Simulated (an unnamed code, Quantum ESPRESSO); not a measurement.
# SrO (P6_3/mmc): zone-centre phonons, part 2 of 3

Aim: the zone-centre modes of SrO (P6_3/mmc).

Quantum ESPRESSO 7.5; DFT LDA, scalar-relativistic, plane waves, JTH PAW pseudopotentials.

So far. Step 2 (A first look): A gap of 2.9 eV opens on this mesh, so the crystal is taken as an insulator; the start stands at -6.0 GPa. Step 4 (Ground state): The cell stands at 0.046 GPa, close enough for phonons. The relaxed cell has a = 3.472, c = 6.078 Å (conventional setting).

### 5. Zone-centre response

At q = 0 one unit cell holds all displacements; symmetry groups them into irreducible representations that are solved one by one. The response to a field gives ε∞ and the Born charges, which polar modes need.

The input, ph.in:

```
phonons
&INPUTPH
  prefix = 'x'
  outdir = './tmp'
  fildyn = 'g.dyn'
  tr2_ph = 1.0d-18
  epsil  = .true.
/
0.000000000 0.000000000 0.000000000
```

Launch:

```
> OMP_NUM_THREADS=1 mpirun -n 4 ph.x -nk 4 -in ph.in > ph.out
```

The program printed:

```text
[banners, grids, parts of the stress and lines that vanish by symmetry left out]
[banner, memory and clock lines left out]
Program PHONON v.7.5

     ./tmp/x.save/

     file Sr.upf: wavefunction(s)  5S 0P 4D 0D renormalized
     file O.upf: wavefunction(s)  0S 2P 0P renormalized

     IMPORTANT: XC functional enforced from input :
     Exchange-correlation= PW
                           (   1   4   0   0   0   0   0)
     Any further DFT definition will be discarded
     Please, verify this is what you really want

     G-vector sticks info

     Check: negative core charge=   -0.000005
     Reading collected, re-writing distributed wavefunctions in ./tmp/

     Number and degeneracy of irreps per q-point
       N         xq(1)         xq(2)         xq(3)   N irreps
       1   0.000000000   0.000000000   0.000000000       8
        1   2   1   1   1   2   2   2

     Calculation of q =    0.0000000   0.0000000   0.0000000

     phonons

     bravais-lattice index     =            0
     lattice parameter (alat)  =       6.5612  a.u.
     unit-cell volume          =     428.1921 (a.u.)^3
     number of atoms/cell      =            4
     number of atomic types    =            2
     kinetic-energy cut-off    =      50.0000  Ry
     charge density cut-off    =     250.0000  Ry
     convergence threshold     =      1.0E-18
     beta                      =       0.7000
     number of iterations used =            4
     Exchange-correlation= PW
                           (   1   4   0   0   0   0   0)

     celldm(1)=    6.56116  celldm(2)=    0.00000  celldm(3)=    0.00000
     celldm(4)=    0.00000  celldm(5)=    0.00000  celldm(6)=    0.00000

     crystal axes: (cart. coord. in units of alat)
               a(1) = (  1.0000  0.0000  0.0000 )
               a(2) = ( -0.5000  0.8660  0.0000 )
               a(3) = (  0.0000  0.0000  1.7505 )

     reciprocal axes: (cart. coord. in units 2 pi/alat)
               b(1) = (  1.0000  0.5774 -0.0000 )
               b(2) = (  0.0000  1.1547  0.0000 )
               b(3) = (  0.0000 -0.0000  0.5713 )

     Atoms inside the unit cell:

     Cartesian axes

     site n.  atom      mass           positions (alat units)
        1  Sr     87.6200   tau(    1) = (   -0.00000    0.57735    0.43763  )
        2  Sr     87.6200   tau(    2) = (    0.50000    0.28868    1.31289  )
        3  O      15.9990   tau(    3) = (    0.00000    0.00000    0.00000  )
        4  O      15.9990   tau(    4) = (    0.00000    0.00000    0.87526  )

     Computing dynamical matrix for
                    q = (   0.0000000   0.0000000   0.0000000 )

     25 Sym.Ops. (with q -> -q+G )

     G cutoff =  272.6095  (  28617 G-vectors)     FFT grid: ( 36, 36, 60)
     G cutoff =  218.0876  (  20481 G-vectors)  smooth grid: ( 30, 30, 54)
     number of k points=    21
                       cart. coord. in units 2pi/alat
        k(    1) = (   0.0000000   0.0000000   0.0000000), wk =   0.0138889
        k(    2) = (   0.0000000   0.0000000   0.1428148), wk =   0.0277778
        k(    3) = (   0.0000000   0.0000000  -0.2856296), wk =   0.0138889
        [... further k-points left out ...]

     PseudoPot. # 1 for Sr read from file:
     ./pseudo/Sr.upf
     Pseudo is Projector augmented-wave + core cor, Zval = 10.0
     Shape of augmentation charge: SINC**2
     Using radial grid of 1068 points,  6 beta functions with:
                l(1) =   0
                l(2) =   0
                l(3) =   1
                l(4) =   1
                l(5) =   2
                l(6) =   2
     Q(r) pseudized with 0 coefficients

     PseudoPot. # 2 for O  read from file:
     ./pseudo/O.upf
     Pseudo is Projector augmented-wave + core cor, Zval =  6.0
     Shape of augmentation charge: SINC**2
     Using radial grid of  943 points,  4 beta functions with:
                l(1) =   0
                l(2) =   0
                l(3) =   1
                l(4) =   1
     Q(r) pseudized with 0 coefficients

     Mode symmetry, D_6h(6/mmm) point group:

     Electric field:
     Dielectric constant
     Born effective charges as d Force / d E

     Atomic displacements:
     There are    8 irreducible representations

     Representation     1      1 modes -  To be done

     Representation     2      2 modes -  To be done

     Representation     3      1 modes -  To be done

     Representation     4      1 modes -  To be done

     Representation     5      1 modes -  To be done

     Representation     6      2 modes -  To be done

     Representation     7      2 modes -  To be done

     Representation     8      2 modes -  To be done

     Alpha used in Ewald sum =   2.4000

     Electric Fields Calculation

      thresh= 1.000E-02 alpha_mix =  0.700 |ddv_scf|^2 =  6.989E-08

      thresh= 2.644E-05 alpha_mix =  0.700 |ddv_scf|^2 =  2.818E-09

      thresh= 5.309E-06 alpha_mix =  0.700 |ddv_scf|^2 =  8.175E-11

      thresh= 9.041E-07 alpha_mix =  0.700 |ddv_scf|^2 =  2.929E-12

      thresh= 1.711E-07 alpha_mix =  0.700 |ddv_scf|^2 =  5.945E-14

      thresh= 2.438E-08 alpha_mix =  0.700 |ddv_scf|^2 =  1.166E-15

      thresh= 3.414E-09 alpha_mix =  0.700 |ddv_scf|^2 =  5.605E-17

      thresh= 7.487E-10 alpha_mix =  0.700 |ddv_scf|^2 =  1.211E-18

      thresh= 1.100E-10 alpha_mix =  0.700 |ddv_scf|^2 =  9.205E-21

     End of electric fields calculation

          Dielectric constant in cartesian axis

          (       3.931086592       0.000000002       0.000000000 )
          (       0.000000002       3.931086595       0.000000000 )
          (       0.000000000       0.000000000       4.173453066 )

          Effective charges (d Force / dE) in cartesian axis without acoustic sum rule applied (asr)

           atom    1  Sr    Mean Z*:        2.36899
      Ex  (        2.24397       -0.00000        0.00000 )
      Ey  (       -0.00000        2.24397       -0.00000 )
      Ez  (        0.00000        0.00000        2.61904 )
           atom    2  Sr    Mean Z*:        2.36899
      Ex  (        2.24397       -0.00000        0.00000 )
      Ey  (       -0.00000        2.24397        0.00000 )
      Ez  (        0.00000       -0.00000        2.61904 )
           atom    3  O     Mean Z*:       -2.36768
      Ex  (       -2.24242       -0.00000        0.00000 )
      Ey  (       -0.00000       -2.24242        0.00000 )
      Ez  (        0.00000        0.00000       -2.61821 )
           atom    4  O     Mean Z*:       -2.36768
      Ex  (       -2.24242       -0.00000        0.00000 )
      Ey  (       -0.00000       -2.24242       -0.00000 )
      Ez  (        0.00000        0.00000       -2.61821 )

          Effective charges Sum: Mean:        0.00262
              0.00310       -0.00000        0.00000
             -0.00000        0.00310        0.00000
              0.00000       -0.00000        0.00165

          Effective charges (d Force / dE) in cartesian axis with asr applied:
           atom    1  Sr    Mean Z*:        2.36834
      E*x (        2.24319        0.00000        0.00000 )
      E*y (        0.00000        2.24319        0.00000 )
      E*z (        0.00000       -0.00000        2.61863 )
           atom    2  Sr    Mean Z*:        2.36834
      E*x (        2.24319        0.00000        0.00000 )
      E*y (        0.00000        2.24319        0.00000 )
      E*z (        0.00000       -0.00000        2.61863 )
           atom    3  O     Mean Z*:       -2.36834
      E*x (       -2.24319       -0.00000       -0.00000 )
      E*y (       -0.00000       -2.24319        0.00000 )
      E*z (        0.00000        0.00000       -2.61863 )
           atom    4  O     Mean Z*:       -2.36834
      E*x (       -2.24319       -0.00000       -0.00000 )
      E*y (       -0.00000       -2.24319       -0.00000 )
      E*z (        0.00000        0.00000       -2.61863 )

     Representation #   1 mode #   1

     Self-consistent Calculation

      thresh= 1.000E-02 alpha_mix =  0.700 |ddv_scf|^2 =  6.490E-05

      thresh= 8.056E-04 alpha_mix =  0.700 |ddv_scf|^2 =  1.157E-04

      thresh= 1.076E-03 alpha_mix =  0.700 |ddv_scf|^2 =  6.516E-06

      thresh= 2.553E-04 alpha_mix =  0.700 |ddv_scf|^2 =  2.169E-09

      thresh= 4.657E-06 alpha_mix =  0.700 |ddv_scf|^2 =  2.116E-10

[...]
End of self-consistent calculation

     Convergence has been achieved

     Representation #   2 modes #   2   3

     Self-consistent Calculation

[...]
End of self-consistent calculation

     Convergence has been achieved

     Representation #   3 mode #   4

     Self-consistent Calculation

[...]
End of self-consistent calculation

     Convergence has been achieved

     Representation #   4 mode #   5

     Self-consistent Calculation

[...]
End of self-consistent calculation

     Convergence has been achieved

     Representation #   5 mode #   6

     Self-consistent Calculation

[...]
End of self-consistent calculation

     Convergence has been achieved

     Representation #   6 modes #   7   8

     Self-consistent Calculation

[...]
End of self-consistent calculation

     Convergence has been achieved

     Representation #   7 modes #   9  10

     Self-consistent Calculation

[...]
End of self-consistent calculation

     Convergence has been achieved

     Representation #   8 modes #  11  12

     Self-consistent Calculation

      thresh= 1.000E-02 alpha_mix =  0.700 |ddv_scf|^2 =  5.853E-07

      thresh= 7.651E-05 alpha_mix =  0.700 |ddv_scf|^2 =  2.830E-09

      thresh= 5.320E-06 alpha_mix =  0.700 |ddv_scf|^2 =  3.331E-12

      thresh= 1.825E-07 alpha_mix =  0.700 |ddv_scf|^2 =  5.342E-14

      thresh= 2.311E-08 alpha_mix =  0.700 |ddv_scf|^2 =  1.579E-16

      thresh= 1.257E-09 alpha_mix =  0.700 |ddv_scf|^2 =  3.529E-18

      thresh= 1.879E-10 alpha_mix =  0.700 |ddv_scf|^2 =  2.731E-20

     End of self-consistent calculation

     Convergence has been achieved

     Number of q in the star =    1
     List of q in the star:
          1   0.000000000   0.000000000   0.000000000

          Dielectric constant in cartesian axis

          (       3.931086592       0.000000002       0.000000000 )
          (       0.000000002       3.931086595       0.000000000 )
          (       0.000000000       0.000000000       4.173453066 )

          Effective charges (d Force / dE) in cartesian axis without acoustic sum rule applied (asr)

           atom    1  Sr    Mean Z*:        2.36899
      Ex  (        2.24397       -0.00000        0.00000 )
      Ey  (       -0.00000        2.24397       -0.00000 )
      Ez  (        0.00000        0.00000        2.61904 )
           atom    2  Sr    Mean Z*:        2.36899
      Ex  (        2.24397       -0.00000        0.00000 )
      Ey  (       -0.00000        2.24397        0.00000 )
      Ez  (        0.00000       -0.00000        2.61904 )
           atom    3  O     Mean Z*:       -2.36768
      Ex  (       -2.24242       -0.00000        0.00000 )
      Ey  (       -0.00000       -2.24242        0.00000 )
      Ez  (        0.00000        0.00000       -2.61821 )
           atom    4  O     Mean Z*:       -2.36768
      Ex  (       -2.24242       -0.00000        0.00000 )
      Ey  (       -0.00000       -2.24242       -0.00000 )
      Ez  (        0.00000        0.00000       -2.61821 )

          Effective charges Sum: Mean:        0.00262
              0.00310       -0.00000        0.00000
             -0.00000        0.00310        0.00000
              0.00000       -0.00000        0.00165

          Effective charges (d Force / dE) in cartesian axis with asr applied:
           atom    1  Sr    Mean Z*:        2.36834
      E*x (        2.24319        0.00000        0.00000 )
      E*y (        0.00000        2.24319        0.00000 )
      E*z (        0.00000       -0.00000        2.61863 )
           atom    2  Sr    Mean Z*:        2.36834
      E*x (        2.24319        0.00000        0.00000 )
      E*y (        0.00000        2.24319        0.00000 )
      E*z (        0.00000       -0.00000        2.61863 )
           atom    3  O     Mean Z*:       -2.36834
      E*x (       -2.24319       -0.00000       -0.00000 )
      E*y (       -0.00000       -2.24319        0.00000 )
      E*z (        0.00000        0.00000       -2.61863 )
           atom    4  O     Mean Z*:       -2.36834
      E*x (       -2.24319       -0.00000       -0.00000 )
      E*y (       -0.00000       -2.24319       -0.00000 )
      E*z (        0.00000        0.00000       -2.61863 )

     Diagonalizing the dynamical matrix

     q = (    0.000000000   0.000000000   0.000000000 )

 **************************************************************************
     freq (    1) =      -0.014773 [THz] =      -0.492760 [cm-1]
     freq (    2) =      -0.014773 [THz] =      -0.492760 [cm-1]
     freq (    3) =       0.028772 [THz] =       0.959717 [cm-1]
     freq (    4) =       3.737073 [THz] =     124.655322 [cm-1]
     freq (    5) =       3.737073 [THz] =     124.655322 [cm-1]
     freq (    6) =       6.472147 [THz] =     215.887577 [cm-1]
     freq (    7) =       6.472147 [THz] =     215.887577 [cm-1]
     freq (    8) =       7.027944 [THz] =     234.426990 [cm-1]
     freq (    9) =       7.374525 [THz] =     245.987674 [cm-1]
     freq (   10) =       8.279261 [THz] =     276.166418 [cm-1]
     freq (   11) =       8.279261 [THz] =     276.166418 [cm-1]
     freq (   12) =      14.628059 [THz] =     487.939543 [cm-1]
 **************************************************************************

     Mode symmetry, D_6h(6/mmm) point group:

     freq (   1-   2) =         -0.5  [cm-1]   --> E_1u            I
     freq (   3-   3) =          1.0  [cm-1]   --> A_2u            I
     freq (   4-   5) =        124.7  [cm-1]   --> E_2g            R
     freq (   6-   7) =        215.9  [cm-1]   --> E_2u
     freq (   8-   8) =        234.4  [cm-1]   --> A_2u            I
     freq (   9-   9) =        246.0  [cm-1]   --> B_1g
     freq (  10-  11) =        276.2  [cm-1]   --> E_1u            I
     freq (  12-  12) =        487.9  [cm-1]   --> B_2u
```

This step gave:

```
miss of the charge sum rule                                       : 0.003100 e
largest acoustic frequency at the zone centre before the sum rule : 0.96 cm⁻¹
highest optical zone-centre mode (no LO-TO term)                  : 487.9 cm⁻¹
lowest optical zone-centre mode                                   : 124.7 cm⁻¹
mean high-frequency dielectric constant                           : 4.012
largest Born charge in size (third of the trace)                  : 2.369 e
```

Optical modes; normalised displacements of the dynamical-matrix file. The modes at Γ (shares of kinetic energy by element, %):

```tsv
mode	frequency (cm⁻¹)	symmetry	Sr %	O %
1	124.7	E2g	100	0
2	124.7	E2g	100	0
3	215.9	E2u	0	100
4	215.9	E2u	0	100
5	234.4	A2u	15	85
6	246.0	B1g	100	0
7	276.2	E1u	15	85
8	276.2	E1u	15	85
9	487.9	B2u	0	100
```

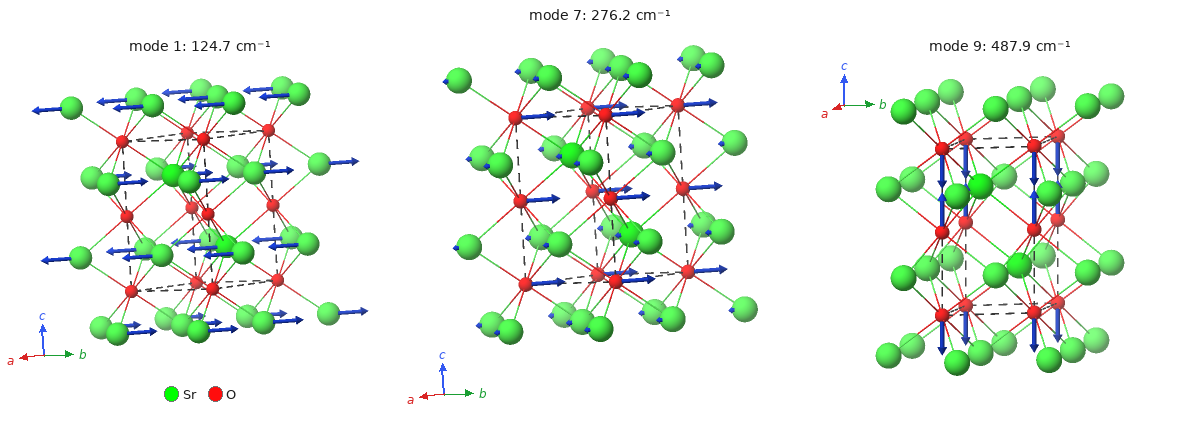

Displacement patterns of modes 1, 7 and 9 at Γ; arrows are exaggerated. Some periodic images of atoms are drawn too.

Born charge (rows field, columns displacement), before the sum rule (e), principal values of the symmetric part by kind of site:

```tsv
atom	atoms with these values	low	middle	high	mean
Sr1	2	2.24	2.24	2.62	2.37
O3	2	-2.62	-2.24	-2.24	-2.37
```

In full for Sr1:

```
2.24 0.00 0.00
0.00 2.24 0.00
0.00 0.00 2.62
```

High-frequency dielectric tensor:

```
3.93 0.00 0.00
0.00 3.93 0.00
0.00 0.00 4.17
```

The acoustic modes at Γ come out as far as 1.0 cm⁻¹ from zero, where they should vanish, a small numerical error; the Born charges miss their sum rule by 0.0031 e, which is good.

### 6. Modes with the sum rule

A rigid shift of the crystal must cost nothing, but grids and finite bases break this; the acoustic sum rule is imposed before the matrix is diagonalised again. With Born charges the intensities follow, and the static dielectric tensor.

The input, dynmat.in:

```
&INPUT
  fildyn = 'g.dyn'
  asr    = 'simple'
  lperm  = .true.
/
```

Launch:

```
> dynmat.x -in dynmat.in > dynmat.out
```

The program printed:

```text
[banner, memory and clock lines left out]
Program DYNMAT v.7.5

     Reading Dynamical Matrix from file g.dyn
     ...Force constants read
     ...epsilon and Z* read
     A direction for q was not specified:TO-LO splitting will be absent

     Polarizability (A^3 units)
     multiply by 0.499012 for Clausius-Mossotti correction
        14.799970    0.000000    0.000000
         0.000000   14.799970    0.000000
         0.000000    0.000000   16.023754

     IR activities are in (D/A)^2/amu units

# mode   [cm-1]    [THz]      IR
    1     -0.00   -0.0000    0.0000
    2     -0.00   -0.0000    0.0000
    3      0.00    0.0000    0.0000
    4    124.66    3.7371    0.0000
    5    124.66    3.7371    0.0000
    6    215.89    6.4723    0.0000
    7    215.89    6.4723    0.0000
    8    234.42    7.0278   23.3878
    9    245.99    7.3745    0.0000
   10    276.17    8.2793   17.1623
   11    276.17    8.2793   17.1623
   12    487.94   14.6280    0.0000

Electronic dielectric permittivity tensor (relative, adimensional)
         3.931087    0.000000    0.000000
         0.000000    3.931087    0.000000
         0.000000    0.000000    4.173453

 ... with zone-center polar mode contributions
        11.494808    0.000000    0.000000
         0.000000   11.494808   -0.000000
         0.000000   -0.000000   18.478891

4 [cm-1]
[end of the log left out, with the tail of the file of modes that dynmat.x writes under the same name]
```

This step gave:

| Property | Result |
| --- | --- |
| mean static dielectric constant | 13.82 |

Zone-centre frequencies as printed; negative means imaginary. Modes:

```tsv
mode	frequency (cm⁻¹)
1	0
2	0
3	0
4	124.7
5	124.7
6	215.9
7	215.9
8	234.4
9	246
10	276.2
11	276.2
12	487.9
```

Degenerate modes summed, no LO-TO term. Lines of the infrared spectrum (strongest = 100):

```tsv
position (cm⁻¹)	lines merged	label	IR intensity, relative
125	2	E2g	0.0
216	2	E2u	0.0
234	1	A2u	68
246	1	B1g	0.0
276	2	E1u	100
488	1	B2u	0.0
```

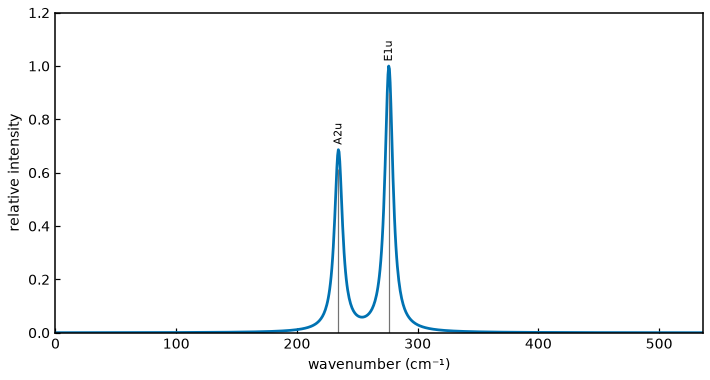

The infrared spectrum, broadened with Lorentzians of width 8 cm⁻¹; bars mark the lines.

Static dielectric tensor (ions relaxed, fixed cell):

```
11.49  0.00  0.00
 0.00 11.49  0.00
 0.00  0.00 18.48
```

The rule moves no optical mode by more than 0.1 cm⁻¹.

### 7. Sum rules set otherwise: a sum rule for molecules or wires on a crystal

This rule also removes rotations, which suits molecules and not a crystal; it is tried to see the harm.

The input, dynmat.in:

```
&INPUT
  fildyn = 'g.dyn'
  asr    = 'zero-dim'
  lperm  = .true.
/
```

Launch:

```
> dynmat.x -in dynmat.in > dynmat.out
```

The program printed:

```text
[banner, memory and clock lines left out]
Program DYNMAT v.7.5

     Reading Dynamical Matrix from file g.dyn
     ...Force constants read
     ...epsilon and Z* read
     Acoustic Sum Rule: || Z*(ASR) - Z*(orig)|| =    4.953981E+00
     Acoustic Sum Rule: ||dyn(ASR) - dyn(orig)||=    2.844154E-01
     A direction for q was not specified:TO-LO splitting will be absent

     Polarizability (A^3 units)
     multiply by 0.499012 for Clausius-Mossotti correction
        14.799970    0.000000    0.000000
         0.000000   14.799970    0.000000
         0.000000    0.000000   16.023754

     IR activities are in (D/A)^2/amu units

# mode   [cm-1]    [THz]      IR
    1     -0.00   -0.0000    0.0000
    2     -0.00   -0.0000    0.0000
    3     -0.00   -0.0000    0.0000
    4      0.00    0.0000    0.0000
    5      0.00    0.0000    0.0000
    6      0.00    0.0000    0.0000
    7    163.84    4.9117    0.2681
    8    206.30    6.1848    5.0154
    9    233.29    6.9937   16.0682
   10    268.95    8.0629   15.3570
   11    281.63    8.4430    0.3750
   12    487.94   14.6281    0.0000

Electronic dielectric permittivity tensor (relative, adimensional)
         3.931087    0.000000    0.000000
         0.000000    3.931087    0.000000
         0.000000    0.000000    4.173453

 ... with zone-center polar mode contributions
         7.381040    1.290618    1.738453
         1.290618   10.344009    0.650351
         1.738453    0.650351   15.826978

[end of the log left out, with the tail of the file of modes that dynmat.x writes under the same name]
```

The program raised no error, yet the settings are not those of a careful run.

The fault: a sum rule for molecules or wires on a crystal; 3 optical modes are projected out to zero frequency, as if they were rotations, and the static dielectric tensor is spoilt.

For a crystal the rule has to be 'simple' or 'crystal'.

Zone-centre frequencies as printed; negative means imaginary. Modes:

```tsv
mode	frequency (cm⁻¹)
1	0
2	0
3	0
4	0
5	0
6	0
7	163.8
8	206.3
9	233.3
10	268.9
11	281.6
12	487.9
```

(Continued in part 3 of 3.)

[Host names and launcher messages were left out of these logs when they were recorded.]

[Logs are printed without paths, hosts, clocks, repeated set-up lines and the standing remarks that a program may print on its own settings, such as how far it seeks lower states.]

[Hosts, paths, dates, database ids (printed as entryN), source tags and the programs' standing remarks are cut or masked in the printed files.]
